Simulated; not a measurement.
# Infrared spectrum of GaN from first principles

GaN, cubic, space group F4̄3m (No. 216), a = 4.455 Å. The modes were computed with LDA by linear response, at the computed lattice constants. Each line is drawn with a width of 6 cm⁻¹, chosen for the plot; the lines are those of transverse modes, and the longitudinal ones of polar modes lie higher.

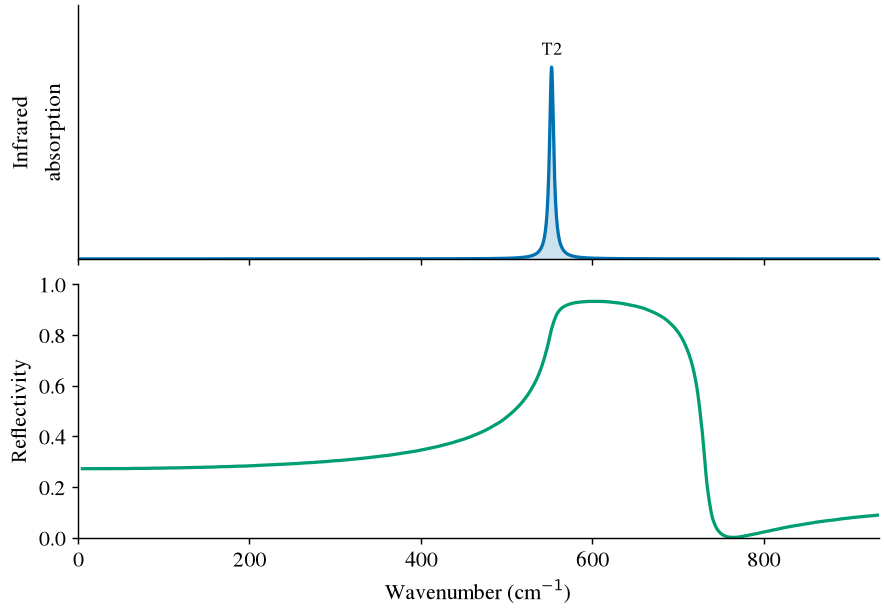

With two atoms in the primitive cell there are 3 optical modes. The two transverse ones lie at 552.5 cm⁻¹; the longitudinal one is lifted by its electric field. The vibrations raise the dielectric constant from 5.76 (electrons alone) to 10.09. By the Lyddane–Sachs–Teller relation the longitudinal partner of the single infrared mode then lies at 731 cm⁻¹. More than 80 % of the light is reflected from about 550 to 700 cm⁻¹: the reststrahlen band. The reflectivity treats each mode as an oscillator whose damping is assumed to be 2 % of its frequency.

Cost of the run (DFPT phonons, LDA, GaN, 2 atoms, k-mesh 12×12×12, cutoff 420 eV): 22 s of wall time on 4 threads of Arm Neoverse V1, shared host.
